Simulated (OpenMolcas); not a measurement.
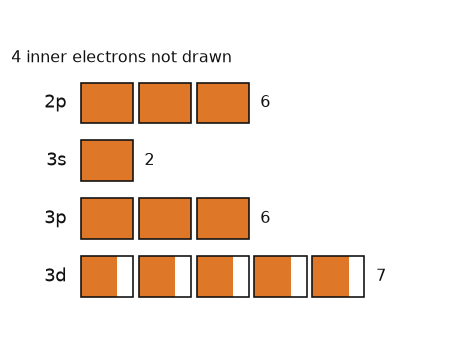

Fig. 1: The outer shells of the leading configuration of the lowest level: a box for each of the 2l + 1 orbitals, shaded by the share of the shell that is filled, with the electron count at the right.

## Multiconfigurational calculation for Co²⁺

- system: Co²⁺, among 6 point charges of −2.2 e at 2.28 Å, trigonal antiprism (D3d), axial distortion 0.94, whose field is part of the energies.
- method: state-averaged CASSCF, active space 7 electrons in the shell 3d, basis ANO-RCC-VDZP, DKH2 scalar Hamiltonian, spin-orbit coupling by RASSI with atomic mean-field integrals (OpenMolcas)

## Input
```
&GATEWAY
Coord
1

Co 0.0 0.0 0.0
Basis=ANO-RCC-VDZP
Group=XYZ
NoMove
AngMom=0.0 0.0 0.0
AMFI
XField
3 Angstrom 0
0.000000 1.783144 1.420844 -2.200000
1.544248 -0.891572 1.420844 -2.200000
1.544248 0.891572 -1.420844 -2.200000
&SEWARD
&RASSCF
FileOrb=start.orb
Symmetry=1
Spin=4
nActEl=7 0 0
Inactive=3 6
Ras2=5 0
CIRoot=10 10 1
SDav=10
CIMx=300
Iter=120 100
PrWF=0.3
OrbListing=Nothing
MaxOrb=0
SupSym
1
10 4 5 6 7 8 11 12 13 14 15
0
>>> COPY $Project.JobIph JOB001
&RASSCF
FileOrb=start.orb
Symmetry=1
Spin=2
nActEl=7 0 0
Inactive=3 6
Ras2=5 0
CIRoot=40 40 1
SDav=40
CIMx=300
Iter=120 100
PrWF=0.3
OrbListing=Nothing
MaxOrb=0
SupSym
1
10 4 5 6 7 8 11 12 13 14 15
0
>>> COPY $Project.JobIph JOB002
&RASSI
NrOfJobIphs=2 10 40
1 2 3 4 5 6 7 8 9 10
1 2 3 4 5 6 7 8 9 10 11 12 13 14 15 16 17 18 19 20 21 22 23 24 25 26 27
28 29 30 31 32 33 34 35 36 37 38 39 40
IphNames
JOB001
JOB002
EJob
SpinOrbit
DIPRint=1.0
SOCoupling=1000.0
Subsets=2
Property=9
'ANGMOM' 1 'ANGMOM' 2 'ANGMOM' 3 'MLTPL  1' 1 'MLTPL  1' 2 'MLTPL  1' 3
'AMFI' 1 'AMFI' 2 'AMFI' 3
SOProperty=3
'ANGMOM' 1 'ANGMOM' 2 'ANGMOM' 3
```

The file start.orb holds starting orbitals from an earlier step. A driver script formed the levels outside the program, from RASSI's spin-orbit matrix and the active-space energies, averaged over the components of each term or state.

Hardware: 1 CPU thread, shared host.

## Log (extracts)
```
--- SEWARD ---
Basis set label: CO.ANO-RCC...5S4P2D1F.

      Electronic valence basis set:
      ------------------
      Associated Effective Charge  27.000000 au
      Associated Actual Charge     27.000000 au
      Nuclear Model: Point charge

      Shell  nPrim  nBasis  Cartesian Spherical Contaminant
         s      21       5        X
         p      15       4        X
         d      10       2                 X
         f       6       1                 X
                  Relativistic Douglas-Kroll-Hess integrals:
                    - DKH order of Hamiltonian: 2
                    - DKH order of Properties : 0
                  Atomic mean-field integrals
--- RASSCF ---
Wave function specifications:
      -----------------------------

      Number of closed shell electrons          18
      Number of electrons in active shells       7
      Max number of holes in RAS1 space          0
      Max nr of electrons in RAS3 space          0
      Number of inactive orbitals                9
      Number of active orbitals                  5
      Number of secondary orbitals              20
      Spin quantum number                      1.5
      State symmetry                             1
Orbital specifications:
      -----------------------

      Symmetry species                           1   2
                                                ag  au
      Frozen orbitals                            0   0
      Inactive orbitals                          3   6
      Active orbitals                            5   0
      RAS1 orbitals                              0   0
      RAS2 orbitals                              5   0
      RAS3 orbitals                              0   0
      Secondary orbitals                         7  13
      Deleted orbitals                           0   0
      Number of basis functions                 15  19
      Number of CSFs                            10
      Number of root(s) required                10
      Iter CI   SX   CI       RASSCF       Energy    max ROT     max BLB   max BLB  Level Ln srch  Step   QN
          iter iter root      energy       change     param      element    value   shift minimum  type update
 Nr of preliminary CI iterations:   1
      Total energies have been shifted. Add                -1000.00 au
        1   1    6    0  -397.05283280    0.00E+00   9.19E-02    5  12 1  2.37E-01*  0.00   0.00    SX    NO
        2   1    6    0  -397.07383593   -2.10E-02*  7.20E-02    4  10 2  2.32E-01*  0.00   0.00    SX    NO
        3   1    6    0  -397.07783494   -4.00E-03* -6.56E-02    6  12 2 -1.96E-01*  0.00   0.00    SX    NO
        4   1    6    0  -397.08545036   -7.62E-03*  6.07E-02    4  10 2  1.80E-01*  0.00   0.00    SX    NO
        5   1    6    0  -397.08735917   -1.91E-03* -2.61E-02    6  12 2 -1.68E-01*  0.00   0.51    LS   YES
        6   1    5    0  -397.11150889   -2.41E-02*  4.00E-03    6  12 2 -1.67E-02*  0.00   1.13    QN   YES
        7   1    5    0  -397.11185034   -3.41E-04*  2.41E-04    4  10 2  1.38E-03*  0.00   0.94    QN   YES
        8   1    4    0  -397.11185183   -1.49E-06* -1.05E-05    4  10 2  4.49E-05   0.00   1.00    QN   YES
        9   1    3    0  -397.11185183   -2.65E-09  -2.75E-06    4  10 2  5.91E-06   0.00   1.24    QN   YES
      Convergence after  9 iterations
       10   1    3    0  -397.11185183   -1.10E-10  -2.75E-06    5  11 2 -4.97E-07   0.00   1.24    QN   YES
      Natural orbitals and occupation numbers for root  1
      sym 1:   1.016202   1.983798   1.016202   1.983798   1.000000
      Natural orbitals and occupation numbers for root  2
      sym 1:   1.974761   1.025239   1.974761   1.000000   1.025239
      Natural orbitals and occupation numbers for root  3
      sym 1:   1.025239   1.000000   1.974761   1.025239   1.974761
::    RASSCF root number  1 Total energy:  -1397.14729163
::    RASSCF root number  2 Total energy:  -1397.14623401
::    RASSCF root number  3 Total energy:  -1397.14623401
::    RASSCF root number  4 Total energy:  -1397.13695279
::    RASSCF root number  5 Total energy:  -1397.13308868
::    RASSCF root number  6 Total energy:  -1397.13308868
::    RASSCF root number  7 Total energy:  -1397.11983212
::    RASSCF root number  8 Total energy:  -1397.05949685
::    RASSCF root number  9 Total energy:  -1397.04814977
::    RASSCF root number 10 Total energy:  -1397.04814977
--- RASSCF ---
Wave function specifications:
      -----------------------------

      Number of closed shell electrons          18
      Number of electrons in active shells       7
      Max number of holes in RAS1 space          0
      Max nr of electrons in RAS3 space          0
      Number of inactive orbitals                9
      Number of active orbitals                  5
      Number of secondary orbitals              20
      Spin quantum number                      0.5
      State symmetry                             1
Orbital specifications:
      -----------------------

      Symmetry species                           1   2
                                                ag  au
      Frozen orbitals                            0   0
      Inactive orbitals                          3   6
      Active orbitals                            5   0
      RAS1 orbitals                              0   0
      RAS2 orbitals                              5   0
      RAS3 orbitals                              0   0
      Secondary orbitals                         7  13
      Deleted orbitals                           0   0
      Number of basis functions                 15  19
      Number of CSFs                            40
      Number of root(s) required                40
      Iter CI   SX   CI       RASSCF       Energy    max ROT     max BLB   max BLB  Level Ln srch  Step   QN
          iter iter root      energy       change     param      element    value   shift minimum  type update
 Nr of preliminary CI iterations:   1
      Total energies have been shifted. Add                -1000.00 au
        1   1    5    0  -396.99036584    0.00E+00   5.90E-03    4  11 1 -1.34E-02*  0.00   0.00    SX    NO
        2   1    5    0  -396.99050884   -1.43E-04* -4.37E-03    4  10 2 -1.81E-02*  0.00   0.00    SX    NO
        3   1    5    0  -396.99052244   -1.36E-05*  4.50E-03    6  12 2  1.50E-02*  0.00   0.00    SX    NO
        4   1    5    0  -396.99052969   -7.25E-06* -4.37E-03    5  11 2 -1.51E-02*  0.00   0.00    SX    NO
        5   1    5    0  -396.99053897   -9.28E-06*  2.14E-03    5  11 2  1.47E-02*  0.00   0.51    LS   YES
        6   1    4    0  -396.99072725   -1.88E-04* -2.70E-05    6  12 2  1.57E-04*  0.00   1.01    QN   YES
        7   1    3    0  -396.99072727   -2.62E-08* -4.42E-07    5   8 2  2.62E-06   0.00   1.01    QN   YES
        8   1    2    0  -396.99072727   -9.32E-12   7.97E-08    5  11 2 -5.83E-07   0.00   1.33    QN   YES
      Convergence after  8 iterations
        9   1    2    0  -396.99072727   -1.36E-12   7.97E-08    4  14 1  1.45E-08   0.00   1.33    QN   YES
      Natural orbitals and occupation numbers for root  1
      sym 1:   1.789826   0.472822   1.773181   1.115929   1.848241
      Natural orbitals and occupation numbers for root  2
      sym 1:   1.812952   1.839772   1.118256   0.471787   1.757233
      Natural orbitals and occupation numbers for root  3
      sym 1:   1.561839   1.160417   1.555488   1.160417   1.561839
::    RASSCF root number  1 Total energy:  -1397.06193919
::    RASSCF root number  2 Total energy:  -1397.06193919
::    RASSCF root number  3 Total energy:  -1397.05738867
::    RASSCF root number  4 Total energy:  -1397.05640791
::    RASSCF root number  5 Total energy:  -1397.05640791
::    RASSCF root number  6 Total energy:  -1397.05584504
::    RASSCF root number  7 Total energy:  -1397.05472593
::    RASSCF root number  8 Total energy:  -1397.05472593
::    RASSCF root number  9 Total energy:  -1397.05091375
::    RASSCF root number 10 Total energy:  -1397.03236786
::    RASSCF root number 11 Total energy:  -1397.03236786
::    RASSCF root number 12 Total energy:  -1397.03158776
::    RASSCF root number 13 Total energy:  -1397.03031104
::    RASSCF root number 14 Total energy:  -1397.03031104
::    RASSCF root number 15 Total energy:  -1397.02739998
::    RASSCF root number 16 Total energy:  -1397.02565552
::    RASSCF root number 17 Total energy:  -1397.02565552
::    RASSCF root number 18 Total energy:  -1397.02474675
::    RASSCF root number 19 Total energy:  -1397.01878392
::    RASSCF root number 20 Total energy:  -1397.01878392
::    RASSCF root number 21 Total energy:  -1397.01689378
::    RASSCF root number 22 Total energy:  -1397.01381325
::    RASSCF root number 23 Total energy:  -1397.01381325
::    RASSCF root number 24 Total energy:  -1397.01302600
::    RASSCF root number 25 Total energy:  -1397.01302600
::    RASSCF root number 26 Total energy:  -1397.00943955
::    RASSCF root number 27 Total energy:  -1397.00943955
::    RASSCF root number 28 Total energy:  -1397.00801905
::    RASSCF root number 29 Total energy:  -1396.94178944
::    RASSCF root number 30 Total energy:  -1396.94178944
--- RASSI ---
SPIN-FREE ENERGIES:
  (Shifted by EMIN (a.u.) =      -1397.1472916291)

 SF State       Relative EMIN(au)   Rel lowest level(eV)    D:o, cm**(-1)      L_eff

     1             0.0000000000        0.0000000000              0.0000         3.0
     2             0.0010576221        0.0287793630            232.1212         3.0
     3             0.0010576221        0.0287793630            232.1212         3.0
     4             0.0103388388        0.2813341350           2269.1128         3.0
     5             0.0142029539        0.3864820647           3117.1881         3.0
     6             0.0142029539        0.3864820647           3117.1881         3.0
     7             0.0274595128        0.7472114081           6026.6664         3.0
    11             0.0853524353        2.3225580829          18732.6943         4.0
    12             0.0853524353        2.3225580829          18732.6943         4.0
     8             0.0877947810        2.3890176952          19268.7272         1.1
    13             0.0899029548        2.4463840270          19731.4179         4.0
    14             0.0908837240        2.4730721183          19946.6718         4.0
    15             0.0908837240        2.4730721183          19946.6718         4.0
    16             0.0914465903        2.4883884906          20070.2067         4.2
    17             0.0925656980        2.5188409618          20315.8224         4.0
    18             0.0925656980        2.5188409618          20315.8224         4.0
    19             0.0963778764        2.6225756209          21152.4989         4.0
     9             0.0991418631        2.6977875296          21759.1239         1.0
    10             0.0991418631        2.6977875296          21759.1239         1.0
    20             0.1149237658        3.1272349790          25222.8511         3.2
    21             0.1149237658        3.1272349790          25222.8511         3.2
    22             0.1157038727        3.1484627700          25394.0648         4.4
    23             0.1169805881        3.1832039670          25674.2715         4.9
    24             0.1169805881        3.1832039670          25674.2715         4.9
    25             0.1198916486        3.2624179585          26313.1754         4.0
    26             0.1216361094        3.3098871545          26696.0403         4.1
    27             0.1216361094        3.3098871545          26696.0403         4.1
    28             0.1225448829        3.3346161418          26895.4930         4.8
    29             0.1285077103        3.4968729417          28204.1824         4.2
    30             0.1285077103        3.4968729417          28204.1824         4.2
    31             0.1303978526        3.5483063321          28619.0206         3.7
    32             0.1334783799        3.6321317497          29295.1182         3.3
    33             0.1334783799        3.6321317497          29295.1182         3.3
    34             0.1342656257        3.6535538010          29467.8987         4.4
    35             0.1342656257        3.6535538010          29467.8987         4.4
    36             0.1378520790        3.7511461667          30255.0342         2.8
    37             0.1378520790        3.7511461667          30255.0342         2.8
    38             0.1392725830        3.7898000482          30566.7988         2.5
    39             0.2055021842        5.5919993084          45102.5161         3.0
    40             0.2055021842        5.5919993084          45102.5161         3.0
Eigenvalues of complex Hamiltonian:
   -----------------------------------
  (Shifted by EMIN (a.u.) =      -1397.1472916291)

 SO State       Relative EMIN(au)   Rel lowest level(eV)    D:o, cm**(-1)     J-value

     1            -0.0026985116        0.0000000000              0.0000         3.4
     2            -0.0026985116        0.0000000000              0.0000         3.4
     3            -0.0015233200        0.0319785919            257.9247         2.9
     4            -0.0015233200        0.0319785919            257.9247         2.9
     5            -0.0009751401        0.0468953268            378.2363         3.2
     6            -0.0009751401        0.0468953268            378.2363         3.2
     7             0.0013095533        0.1090650028            879.6686         3.0
     8             0.0013095533        0.1090650028            879.6686         3.0
     9             0.0013798802        0.1109786942            895.1035         2.4
    10             0.0013798802        0.1109786942            895.1035         2.4
    11             0.0025942274        0.1440227651           1161.6219         2.8
    12             0.0025942274        0.1440227651           1161.6219         2.8
    13             0.0105301151        0.3599692701           2903.3480         2.0
    14             0.0105301151        0.3599692701           2903.3480         2.0
    15             0.0108247287        0.3679861136           2968.0082         1.7
    16             0.0108247287        0.3679861136           2968.0082         1.7
    17             0.0136555424        0.4450164794           3589.3000         2.9
    18             0.0136555424        0.4450164794           3589.3000         2.9
    19             0.0141176193        0.4575902320           3690.7141         3.0
    20             0.0141176193        0.4575902320           3690.7141         3.0
    21             0.0143429391        0.4637214960           3740.1661         3.1
    22             0.0143429391        0.4637214960           3740.1661         3.1
    23             0.0150370014        0.4826078952           3892.4952         3.0
    24             0.0150370014        0.4826078952           3892.4952         3.0
    25             0.0279455586        0.8338676312           6725.5960         2.4
    26             0.0279455586        0.8338676312           6725.5960         2.4
    27             0.0281272131        0.8388107002           6765.4646         2.5
    28             0.0281272131        0.8388107002           6765.4646         2.5
    29             0.0840598044        2.3608140453          19041.2494         3.8
    30             0.0840598044        2.3608140453          19041.2494         3.8
    31             0.0850050192        2.3865346511          19248.7001         3.4
    32             0.0850050192        2.3865346511          19248.7001         3.4
    33             0.0872561731        2.4477916693          19742.7713         1.6
    34             0.0872561731        2.4477916693          19742.7713         1.6
    35             0.0873713725        2.4509264042          19768.0546         2.1
    36             0.0873713725        2.4509264042          19768.0546         2.1
    37             0.0890072622        2.4954412301          20127.0909         3.9
    38             0.0890072622        2.4954412301          20127.0909         3.9
    39             0.0894162572        2.5065705519          20216.8549         3.4
    40             0.0894162572        2.5065705519          20216.8549         3.4
    41             0.0915293848        2.5640716845          20680.6328         3.4
Weights of the five most important spin-orbit-free states for each spin-orbit state.

 SO State  Total energy (au)           Spin-free states, spin, and weights
 -------------------------------------------------------------------------------------------------------
    1        -0.002699       1 1.5  0.4189    2 1.5  0.2845    3 1.5  0.2845    4 1.5  0.0057    5 1.5  0.0024
    2        -0.002699       1 1.5  0.4189    2 1.5  0.2845    3 1.5  0.2845    4 1.5  0.0057    5 1.5  0.0024
    3        -0.001523       1 1.5  0.7887    3 1.5  0.0799    2 1.5  0.0799    4 1.5  0.0365    6 1.5  0.0067
    4        -0.001523       1 1.5  0.7887    3 1.5  0.0799    2 1.5  0.0799    4 1.5  0.0365    6 1.5  0.0067
    5        -0.000975       2 1.5  0.4513    3 1.5  0.4513    1 1.5  0.0575    4 1.5  0.0192    6 1.5  0.0096
    6        -0.000975       2 1.5  0.4513    3 1.5  0.4513    1 1.5  0.0575    4 1.5  0.0192    6 1.5  0.0096
    7         0.001310       3 1.5  0.3881    2 1.5  0.3881    1 1.5  0.1316    4 1.5  0.0572    5 1.5  0.0163
    8         0.001310       3 1.5  0.3881    2 1.5  0.3881    1 1.5  0.1316    4 1.5  0.0572    5 1.5  0.0163
    9         0.001380       1 1.5  0.4397    2 1.5  0.2518    3 1.5  0.2518    5 1.5  0.0224    6 1.5  0.0224
   10         0.001380       1 1.5  0.4397    2 1.5  0.2518    3 1.5  0.2518    5 1.5  0.0224    6 1.5  0.0224
   11         0.002594       3 1.5  0.4568    2 1.5  0.4568    1 1.5  0.0589    6 1.5  0.0122    5 1.5  0.0122
   12         0.002594       3 1.5  0.4568    2 1.5  0.4568    1 1.5  0.0589    6 1.5  0.0122    5 1.5  0.0122
```

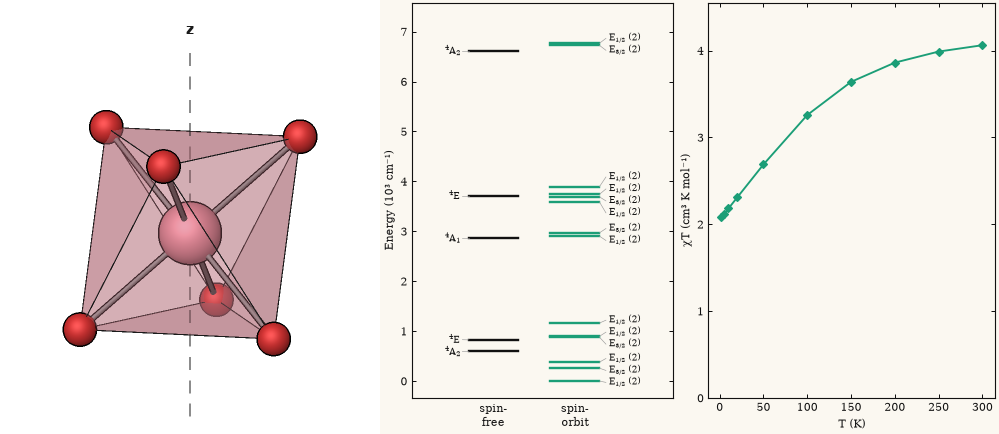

Fig. 2: Co²⁺ (3d⁷) among 6 point charges of −2.2 e at 2.28 Å, arranged as: trigonal antiprism (D3d), axial distortion 0.94, with its levels and susceptibility. Labels give the representation in O, Td, D4 or D3 as the site allows (double group for half-integer spin) where it could be assigned and, in brackets, the degeneracy; spin-free states, where drawn, share the zero of the spin-orbit levels. Powder susceptibility by Van Vleck's formula. The ground level is E₁/₂, a Kramers doublet, 100 % from states of spin multiplicity 4. Its principal g values are 4.64, 4.64 and 4.76, isotropic. The next level lies at 258 cm⁻¹ (E₃/₂). The lowest spin-free state is ⁴A₂, from the free-ion F term; of the same spin there follow at 232 cm⁻¹ (⁴E), 2,270 cm⁻¹ (⁴A₁) and 3,120 cm⁻¹ (⁴E) above it. χT is 2.08 cm³ K mol⁻¹ at 2 K and 4.06 at 300 K, an effective moment of 5.70 μB.

## Summary

- outcome: converged
- energy of the lowest spin-free term: −1397.14729 hartree
- energy of the lowest spin-orbit level: −1397.14999 hartree
- largest spread among components of a term: 0.0 cm⁻¹
- wall time: 6.5 s

## Notes

Without dynamic correlation the splittings between terms come out too large, often by 20 to 50 %. Caveats: point charges lack covalency, field too small at true ligand charges; small active space favours high spin, ground spin may be wrong.
